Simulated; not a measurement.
# LiH (Fm-3m): lattice thermal conductivity

Wanted: κ(T), lifetimes and mean free paths for LiH.

Measurements to reproduce:
- thermal conductivity 15 W/m/K near room temperature (given in “Combining the AFLOW GIBBS and Elastic Libraries to efficiently and robustly screen thermo-mechanical properties of solids”, 2017, arXiv:1611.05714)
- thermal conductivity 15 W/m/K near room temperature (given in “Predicting the lattice thermal conductivity of solids by solving the Boltzmann transport equation: AFLOW - AAPL an automated, accurate and efficient framework”, 2017, arXiv:1611.05481)

Program: an electronic-structure code. Level of theory: DFT LDA, scalar-relativistic, plane waves, PAW; PAW set soft_1. Results are calculated unless marked as measured.

The database entry behind the starting cell differs from later determinations by our own check (the deuteride, about 0.2 % short), so it need not match the best structure at ambient conditions.

### Step 1. Starting point

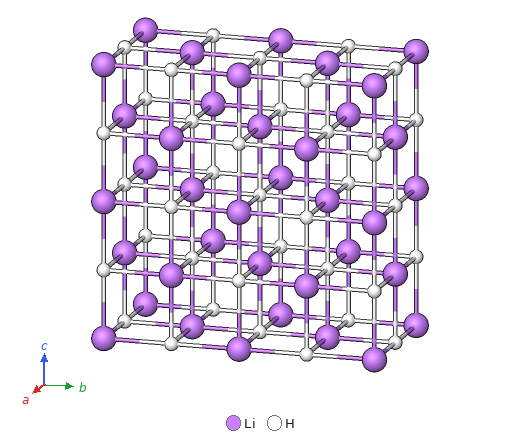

Start, viewed slightly off an axis; lithium purple, hydrogen white. 1×2×2 cells are drawn. This picture shows the conventional cell, with its axes. Some periodic images of atoms are drawn too.

### Step 2. A first coarse run

Before spending time, one coarse run tells the gap and the pressure of the starting cell.

Input file input.yaml:

```yaml
crystal:
  lattice:
    - [0.0, 2.03675, 2.03675]
    - [2.03675, 0.0, 2.03675]
    - [2.03675, 2.03675, 0.0]
  atoms:
    - { symbol: Li, position: [0.0, 0.0, 0.0] }
    - { symbol: H, position: [0.5, 0.5, 0.5] }
kpoints:
  mp_grid: { grid: [8, 8, 8] }
hamiltonian:
  xc: lda
  pseudopotentials: { kind: paw, paw: { folder: soft_1 }, xc_functional: pbe }
scf:
  occupations: { method: gaussian, width: 0.1 }
  lower_state_search: "off"
output:
  forces: true
  stress: true
  eigenvalues: true
```

On the command line:

```console
dft run input.yaml --threads 18 --pin off --max-ram 92160MiB --backend cuda --events-out ev --progress --plain --runs-dir out
```

Numbers of over 12 decimals in the logs are rounded to 6 here.

Output:

```text
Engine: dft, aarch64-unknown-linux-gnu
Pseudopotentials: kind: paw
Pseudopotential: Li, paw, valence charge 3, recommended cutoff 420 eV (normal), soft_1/Li.paw
Pseudopotential: H, paw, valence charge 1, recommended cutoff 420 eV (normal), soft_1/H.paw
Functional definition: SPW92
  exchange = slater_x
  correlation = pw_c
device memory: the entry about to start is reckoned to put 0.5 GiB on a device that reports 182.5 GiB free
GPU FFT provider: cuFFT
GPU libraries: cuBLAS 13.8.1, cuFFT 12.4.0, cuSOLVER 12.3.2
GPU matrix products: emulated (plane waves: as basis.precision tells), large ones in fixed point in workspaces of 1.00 GiB
Crystal: 2 atoms, lattice volume = 16.898 Å³
Basis set: ecut = 420 eV, 331 PW (Γ)
Bands: 6, of which v1, the nominal top of the filled ones, is band 2 counted from 1 (1 counted from 0)
Symmetry: 48 space group operations
Space group: Fm-3m (ITA 225), of the structure as read, at distance tolerance 2.6e-5 Å
k-points: 29 of 512
Non-local potential: Li, projectors of the file, l = 0: 3, l = 1: 2, l = 2: 1
Non-local potential: H, projectors of the file, l = 0: 2, l = 1: 1
PAW form: soft (Blöchl's): semilocal exchange-correlation on the pseudo side does not see the compensation charge
PAW one-centre angular grid: Li, 110 points (default); XC on 64 Gauss nodes
PAW one-centre angular grid: H, 110 points (default); XC on 64 Gauss nodes
Initial density: superposition of atomic densities (chi_scale 0.1, normalization cell, long waves kept (reshape's long-wave potential 0.00 eV rms))
Initial wavefunctions: pseudopotential atomic-orbital guess
GPU buffer pool allocated for 8000 grid points (all kernels)
GPU transforms: local potential and band sums: pruned to the plane-wave sphere, on 20×20×20
Functional: x = slater, c = lda
SCF iter   1: F=—  HF=-218.320202 eV  |F-HF|=—  |Δ(HF+E_count)|=         —  Δρ=4.92e-2  dr2=3.88e-1  ethr=3.10e-3  ⟨swp⟩=4.6  Hψ=1367  notcnv=0
preconditioner: auto → none  [insulator: Δε(μ)=3.337 eV  Ē_g=13.902 eV  σ=0.100 eV  W_gap=1.00  n_scr=0 (ndim 8)  ℏωp=12.8 eV  f_vac=0.000  D(μ)=0.00/eV (n_scr^D=0)  ε∞_Penn≈1.8]
SCF iter   2: F=—  HF=-218.196223 eV  |F-HF|=—  |Δ(HF+E_count)|=   1.24e-1  Δρ=1.40e-2  dr2=3.47e-2  ethr=3.10e-3  ⟨swp⟩=2.0  Hψ=506  notcnv=0
SCF iter   3: F=—  HF=-218.187168 eV  |F-HF|=—  |Δ(HF+E_count)|=   9.05e-3  Δρ=1.57e-3  dr2=1.53e-4  ethr=8.67e-4  ⟨swp⟩=2.6  Hψ=294  notcnv=0
SCF iter   4: F=—  HF=-218.187373 eV  |F-HF|=—  |Δ(HF+E_count)|=   2.05e-4  Δρ=6.06e-5  dr2=6.53e-7  ethr=3.82e-6  ⟨swp⟩=1.9  Hψ=205  notcnv=0
SCF iter   5: F=—  HF=-218.187371 eV  |F-HF|=—  |Δ(HF+E_count)|=   2.72e-6  Δρ=3.49e-6  dr2=6.30e-10  ethr=2.50e-9  ⟨swp⟩=4.9  Hψ=868  notcnv=0
SCF iter   6: F=-218.187371 eV  HF=-218.187371 eV  |F-HF|=8.81e-12  |Δ(HF+E_count)|=  6.28e-10  Δρ=2.37e-7  dr2=3.91e-12  ethr=1.58e-11  ⟨swp⟩=1.0  Hψ=493  notcnv=0
SCF 1 converged in 6 iterations: F = -218.187371 eV  dr2 = 3.91e-12
  greatest PAW one-centre occupation: 1.000 electrons in one spin orbital (limit 2), on the Li atom at site 0 (counted from 0), in its partial waves of l = 0
SCF converged after 6 iterations
Free energy (F): -218.187371 eV
Harris-Foulkes:  -218.187371 eV  (|F-HF|=8.81e-12)
Internal energy: -218.187371 eV  (E = F + TS)
E sigma→0 (E₀):  -218.187371 eV
Fermi energy:    1.773985 eV
--- Per-component energies (eV) ---
  E_band       = -89.754836
  E_kinetic    = 29.315457
  E_local      = -132.459479  (includes V_loc(G=0)·N_el)
  E_nonlocal   = -18.845648
  E_hartree    = 36.176057
  E_xc         = -17.718564
  E_vxc        = -23.105694  (∫ρ·V_xc dr)
  E_paw        = -22.061793  (= ΣΔE_a)
  E_vpaw       = -17.011116  (= ΣTr[D̂ρ^β])
  E_aug_tail   = -0.000484  (compensation charges beyond the density's cutoff)
  E_ewald      = -92.592916
  E_smearing   = -0.000000  (= −TS)
  E_closure    = -0.000000  (closes the sum)
  Σ components = -218.187371   (vs F -218.187371, Δ=0.00e0)
--- Forces (eV/Å), atoms counted from 1 ---
  atom   1  Li     0.00000000    -0.00000000    -0.00000000
  atom   2  H      0.00000000     0.00000000    -0.00000000
  max |Σ_I F_I| component: 5.05e-29 eV/Å
--- Stress (GPa, compression-positive) ---
       -4.086152       0.000000       0.000000
       -0.000000      -4.086152      -0.000000
       -0.000000       0.000000      -4.086152
  P = ⅓ Tr σ = -4.0862 GPa (-40.862 kbar)
--- Band table (eV; the first three rows and the last of 29) ---
  k-point 0: bands = ["-43.0294", "-4.9311", "15.9578", "17.3688", "17.3688", "17.3688"]
  k-point 1: bands = ["-43.0230", "-4.6627", "13.6855", "16.2866", "16.8545", "16.8545"]
  k-point 2: bands = ["-43.0076", "-3.8913", "9.6460", "14.9011", "16.1869", "16.1869"]
  k-point 28: bands = ["-42.9722", "0.2156", "5.3112", "5.3112", "11.5496", "17.1681"]
```

Wall time 4 s (1 × NVIDIA GB200 with 18 threads of Arm Neoverse V2, shared host); peak memory 0.98 GiB; 2.2 s of CPU time.

In the SCF lines HF is the Harris–Foulkes energy and dr2 the Hartree energy of the density residual, in eV; the loop may stop once dr2 is under the threshold and the program's other checks hold. Hψ counts applications of the Hamiltonian.

Numbers from this step:

| Item | Value |
| --- | --- |
| pressure | -4.086 GPa |
| gap on the k-mesh | 2.656 eV |
| volume per atom | 8.449 Å³/atom |

The start is under -4.1 GPa at this level and looks like an insulator or semiconductor on this mesh.

### Step 3. Relaxation

Phonons are second derivatives about a minimum, so cell and atoms are relaxed first, inside the symmetry of the start.

input.yaml, the sections that differ from step 2:

```yaml
kpoints:
  mp_grid: { grid: [10, 10, 10] }
scf:
  occupations: { method: gaussian, width: 0.02 }
  lower_state_search: "off"
relax:
  adjacent_minimum: "off"
  f_tol: 0.005
  max_steps: 80
  cell: { stress_tol: 0.05 }
# crystal, hamiltonian, output: as in step 2
```

Output:

```text
[...]
Crystal: 2 atoms, lattice volume = 16.898 Å³
Basis set: ecut = 420 eV, 331 PW (Γ)
Bands: 6, of which v1, the nominal top of the filled ones, is band 2 counted from 1 (1 counted from 0)
Symmetry: 48 space group operations
[...]
k-points: 47 of 1000
[...]
SCF iter   1: F=—  HF=-218.320233 eV  |F-HF|=—  |Δ(HF+E_count)|=         —  Δρ=4.92e-2  dr2=3.88e-1  ethr=3.10e-3  ⟨swp⟩=3.7  Hψ=2268  notcnv=0
[...]
SCF iter   2: F=—  HF=-218.196317 eV  |F-HF|=—  |Δ(HF+E_count)|=   1.24e-1  Δρ=1.40e-2  dr2=3.46e-2  ethr=3.10e-3  ⟨swp⟩=2.0  Hψ=822  notcnv=0
[...]
SCF iter   6: F=-218.187485 eV  HF=-218.187485 eV  |F-HF|=4.97e-12  |Δ(HF+E_count)|=  5.84e-10  Δρ=2.11e-7  dr2=3.08e-12  ethr=1.62e-11  ⟨swp⟩=1.0  Hψ=799  notcnv=0
SCF 1 converged in 6 iterations: F = -218.187485 eV  dr2 = 3.08e-12
[...]
relax step   1: F+E_penalty+E_count = -218.18748514 eV  Δ(F+E_penalty+E_count) = +0.000e0 eV  max|allowed force component| = 1.998e-29 eV/Å  Δτ_max = 0.0000 Å  P = -4.091 GPa  Ω = 16.898 Å³  (6 SCF iters, dr2 threshold 1.00e-7 eV, accepted)
[...]
Crystal: 2 atoms, lattice volume = 15.399 Å³
Basis set: ecut = 420 eV, 307 PW (Γ)
[...]
iter 1 solved again at ethr=1.13e-4 eV; its pass at ethr=3.10e-3 eV (dr2=4.54e-3 eV) is discarded
[...]
SCF iter   2: F=—  HF=-218.213959 eV  |F-HF|=—  |Δ(HF+E_count)|=   1.55e-3  Δρ=1.68e-3  dr2=4.22e-4  ethr=1.13e-4  ⟨swp⟩=2.0  Hψ=414  notcnv=0
[...]
SCF iter   5: F=-218.213824 eV  HF=-218.213824 eV  |F-HF|=2.19e-11  |Δ(HF+E_count)|=  5.61e-10  Δρ=7.22e-7  dr2=3.93e-11  ethr=8.41e-11  ⟨swp⟩=1.5  Hψ=739  notcnv=0
SCF 2 converged in 5 iterations: F = -218.213824 eV  dr2 = 3.93e-11
relax step   2: F+E_penalty+E_count = -218.21382444 eV  Δ(F+E_penalty+E_count) = -2.634e-2 eV  max|allowed force component| = 2.356e-28 eV/Å  Δτ_max = 0.0000 Å  P = -1.171 GPa  Ω = 15.399 Å³  energy of the carried Pulay correction = +7.547e-4 eV  (5 SCF iters, dr2 threshold 2.00e-7 eV, accepted)
[...]
Crystal: 2 atoms, lattice volume = 14.870 Å³
[...]
SCF iter   4: F=-218.215779 eV  HF=-218.215779 eV  |F-HF|=1.28e-10  |Δ(HF+E_count)|=   4.13e-7  Δρ=2.69e-6  dr2=5.72e-10  ethr=4.44e-9  ⟨swp⟩=4.0  Hψ=1361  notcnv=0
SCF 3 converged in 4 iterations: F = -218.215779 eV  dr2 = 5.72e-10
relax step   3: F+E_penalty+E_count = -218.21577931 eV  Δ(F+E_penalty+E_count) = -1.955e-3 eV  max|allowed force component| = 3.450e-28 eV/Å  Δτ_max = 0.0000 Å  P = +0.193 GPa  Ω = 14.870 Å³  energy of the carried Pulay correction = +1.038e-3 eV  (4 SCF iters, dr2 threshold 2.00e-7 eV, accepted)
[...]
relax step   4: F+E_penalty+E_count = -218.21578197 eV  Δ(F+E_penalty+E_count) = -2.664e-6 eV  max|allowed force component| = 5.493e-26 eV/Å  Δτ_max = 0.0000 Å  P = -0.007 GPa  Ω = 14.943 Å³  energy of the carried Pulay correction = +9.984e-4 eV  (3 SCF iters, dr2 threshold 9.35e-8 eV, accepted)
[...]
SCF iter   1: F=—  HF=-218.215020 eV  |F-HF|=—  |Δ(HF+E_count)|=         —  Δρ=2.18e-4  dr2=6.52e-7  ethr=1.53e-8  ⟨swp⟩=2.3  Hψ=3133  notcnv=0
[...]
SCF iter   2: F=—  HF=-218.215021 eV  |F-HF|=—  |Δ(HF+E_count)|=   1.20e-6  Δρ=1.08e-4  dr2=1.51e-7  ethr=1.53e-8  ⟨swp⟩=1.0  Hψ=282  notcnv=0
[...]
SCF iter   4: F=-218.215021 eV  HF=-218.215021 eV  |F-HF|=3.69e-13  |Δ(HF+E_count)|=  1.18e-10  Δρ=1.04e-7  dr2=2.12e-13  ethr=1.00e-12  ⟨swp⟩=4.1  Hψ=706  notcnv=0
SCF 5 converged in 4 iterations: F = -218.215021 eV  dr2 = 2.12e-13
relax step   5: F+E_penalty+E_count = -218.21502146 eV  Δ(F+E_penalty+E_count) = +7.605e-4 eV  max|allowed force component| = 4.880e-28 eV/Å  Δτ_max = 0.0000 Å  P = -0.045 GPa  Ω = 14.943 Å³  stress off target by 4.51e-2 GPa  SCF on the basis re-selected at this cell (its energy is not comparable with the rows above)  (4 SCF iters)
basis re-selected at this cell: Δ(F+E_penalty+E_count) = +7.605e-4 eV, ΔP = -0.038 GPa vs the last step (what re-selecting the basis moved, of the pressure what is left beyond the Pulay correction that the steps carried, after the strain that the cell walked since its last selection, with what the two solves' SCF thresholds leave and, on support functions, any second-order correction that the steps lacked; it is no m [...]
SCF converged after 4 iterations
Free energy (F): -218.215021 eV
[...]
Internal energy: -218.215021 eV  (E = F + TS)
E sigma→0 (E₀):  -218.215021 eV
Fermi energy:    2.382401 eV
[...]
--- Stress (GPa, compression-positive) ---
       -0.045091       0.000000       0.000000
        0.000000      -0.045091       0.000000
        0.000000       0.000000      -0.045091
  P = ⅓ Tr σ = -0.0451 GPa (-0.451 kbar)
--- Band table (eV; the first three rows and the last of 47) ---
[...]
--- Relaxed structure (4 steps of the walk, 4 accepted, 1 SCFs on fresh bases) ---
  F+E_penalty+E_count = -218.21502146 eV   max|allowed force component| = 4.880e-28 eV/Å   (the final SCF, on the basis selected at the relaxed cell)
  cell:  # Å, volume = 14.9425 Å³
    - [0, 1.954930, 1.954930]
    - [1.954930, 0, 1.954930]
    - [1.954930, 1.954930, 0]
  atoms:
    - { symbol: Li, position: [0, 0, 0] }
    - { symbol: H, position: [0.5, 0.5, 0.5] }
```

It took 4.6 s on 1 × NVIDIA GB200 with 18 threads; peak memory 1 GiB.

Step by step:

| step | energy less that of the first step (eV) | largest force component (eV/Å) | pressure (GPa) | volume (Å³) |
| --- | --- | --- | --- | --- |
| 1 | 0.0000 | 0.0000 | -4.09 | 16.90 |
| 2 | -0.0263 | 0.0000 | -1.17 | 15.40 |
| 3 | -0.0283 | 0.0000 | 0.19 | 14.87 |
| 4 | -0.0283 | 0.0000 | -0.01 | 14.94 |
| 5* | -0.0275 | 0.0000 | -0.05 | 14.94 |

Relaxation steps marked * repeat the geometry before them on a plane-wave basis chosen anew for their cell, so energy and pressure can jump there.

Forces are held to the 48 operations that the run works with; a distortion that breaks them can't arise in this run.

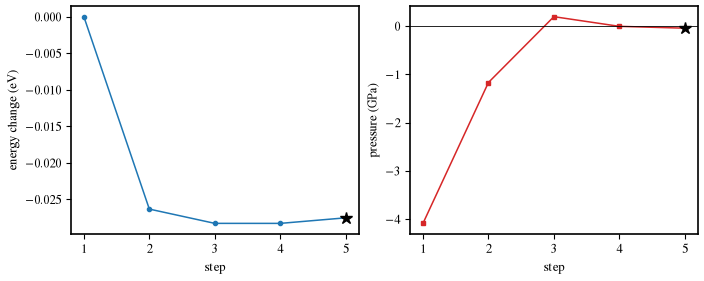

Energy and pressure along the relaxation. Stars mark steps on a basis chosen anew.

```csv
"conventional cell, symmetrised",before,after,change
a (Å),4.074,3.910,-4.0 %
b (Å),4.074,3.910,-4.0 %
c (Å),4.074,3.910,-4.0 %
volume (Å³/atom),8.45,7.47,-11.6 %
```

Final coordinates:

```xyz
2
Lattice="0.0000 1.9549 1.9549 1.9549 0.0000 1.9549 1.9549 1.9549 0.0000" Properties=species:S:1:pos:R:3 pbc="T T T"
Li    0.0000    0.0000    0.0000
H     1.9549    1.9549    1.9549
```

Numbers from this step:

| Item | Value |
| --- | --- |
| pressure | -0.04509 GPa |
| gap on the k-mesh | 2.541 eV |
| volume per atom | 7.471 Å³/atom |

The relaxation ends with a pressure of -0.05 GPa.

### Step 4. A second relaxation

The relaxation is run once more from where the first one ended, as the script does after a large change of volume or of the gap, with mesh and occupations reviewed.

Changes to input.yaml since step 3:

```diff
@@ -2,5 +2,5 @@
   lattice:
-    - [0.0, 2.03675, 2.03675]
-    - [2.03675, 0.0, 2.03675]
-    - [2.03675, 2.03675, 0.0]
+    - [0.0, 1.9549304428, 1.9549304428]
+    - [1.9549304428, 0.0, 1.9549304428]
+    - [1.9549304428, 1.9549304428, 0.0]
   atoms:
```

Output:

```text
[...]
GPU FFT provider: cuFFT
GPU libraries: cuBLAS 13.8.1, cuFFT 12.4.0, cuSOLVER 12.3.2
[...]
Crystal: 2 atoms, lattice volume = 14.943 Å³
Basis set: ecut = 420 eV, 283 PW (Γ)
Bands: 6, of which v1, the nominal top of the filled ones, is band 2 counted from 1 (1 counted from 0)
Symmetry: 48 space group operations
[...]
k-points: 47 of 1000
[...]
P = ⅓ Tr σ = -0.0451 GPa (-0.451 kbar)
--- Band table (eV; the first three rows and the last of 47) ---
[...]
--- Relaxed structure (1 steps of the walk, 1 accepted, 1 SCFs on fresh bases) ---
[...]
cell:  # Å, volume = 14.9425 Å³
    - [0.0, 1.9549304428, 1.9549304428]
    - [1.9549304428, 0.0, 1.9549304428]
    - [1.9549304428, 1.9549304428, 0.0]
  atoms:
    - { symbol: Li, position: [0.0, 0.0, 0.0] }
    - { symbol: H, position: [0.5, 0.5, 0.5] }
[key lines of the parts left out:]
SCF converged after 2 iterations
Free energy (F): -218.215021 eV
Fermi energy:    2.382400 eV
```

It took 2.6 s on 1 × NVIDIA GB200 with 18 threads; peak memory 1 GiB; 2.8 s of CPU time.

Little changed from the start: no atom moved by 0.005 Å and no cell edge by 0.1 %.

### Step 5. Tight relaxation

The thresholds are tightened for a last relaxation ahead of the phonons, and where mesh or smearing change with them the cell follows.

input.yaml, the sections that differ from step 4:

```yaml
scf:
  occupations: { method: fixed }
  lower_state_search: "off"
relax:
  adjacent_minimum: "off"
  f_tol: 0.001
  max_steps: 60
  cell: { stress_tol: 0.01 }
# crystal, kpoints, hamiltonian, output: as in step 4
```

Output:

```text
[...]
GPU FFT provider: cuFFT
GPU libraries: cuBLAS 13.8.1, cuFFT 12.4.0, cuSOLVER 12.3.2
[...]
Crystal: 2 atoms, lattice volume = 14.943 Å³
Basis set: ecut = 420 eV, 283 PW (Γ)
Bands: 6, of which v1, the nominal top of the filled ones, is band 2 counted from 1 (1 counted from 0)
Symmetry: 48 space group operations
[...]
k-points: 47 of 1000
[...]
-0.000000      -0.000000      -0.000541
  P = ⅓ Tr σ = -0.0005 GPa (-0.005 kbar)
--- Band table (eV; the first three rows and the last of 47) ---
[...]
--- Relaxed structure (3 steps of the walk, 3 accepted, 1 SCFs on fresh bases) ---
[...]
cell:  # Å, volume = 14.9261 Å³
    - [0, 1.954213, 1.954213]
    - [1.954213, 0, 1.954213]
    - [1.954213, 1.954213, 0]
  atoms:
    - { symbol: Li, position: [0, 0, 0] }
    - { symbol: H, position: [0.5, 0.5, 0.5] }
[key lines of the parts left out:]
SCF converged after 3 iterations
Free energy (F): -218.215017 eV
Fermi energy:    1.118452 eV
```

Wall time 3.1 s (1 × NVIDIA GB200 with 18 threads); peak memory 1 GiB.

Little changed from the start: no atom moved by 0.005 Å and no cell edge by 0.1 %.

Numbers from this step:

```yaml
pressure: -5.41e-4 GPa
gap_on_the_k_mesh: 2.539 eV
volume_per_atom: 7.463 Å³/atom
```

The residual pressure is -5.4e-4 GPa, small enough for phonons.

[end of part 1 of 3]

[Logs are printed without paths, hosts, clocks, repeated set-up lines and the standing remarks that a program may print on its own settings, such as how far it seeks lower states.]

[Hosts, paths, dates, database ids (printed as entryN), source tags and the programs' standing remarks are cut or masked in the printed files.]

[A step with changed settings may run another functional than the one named; its input shows which.]
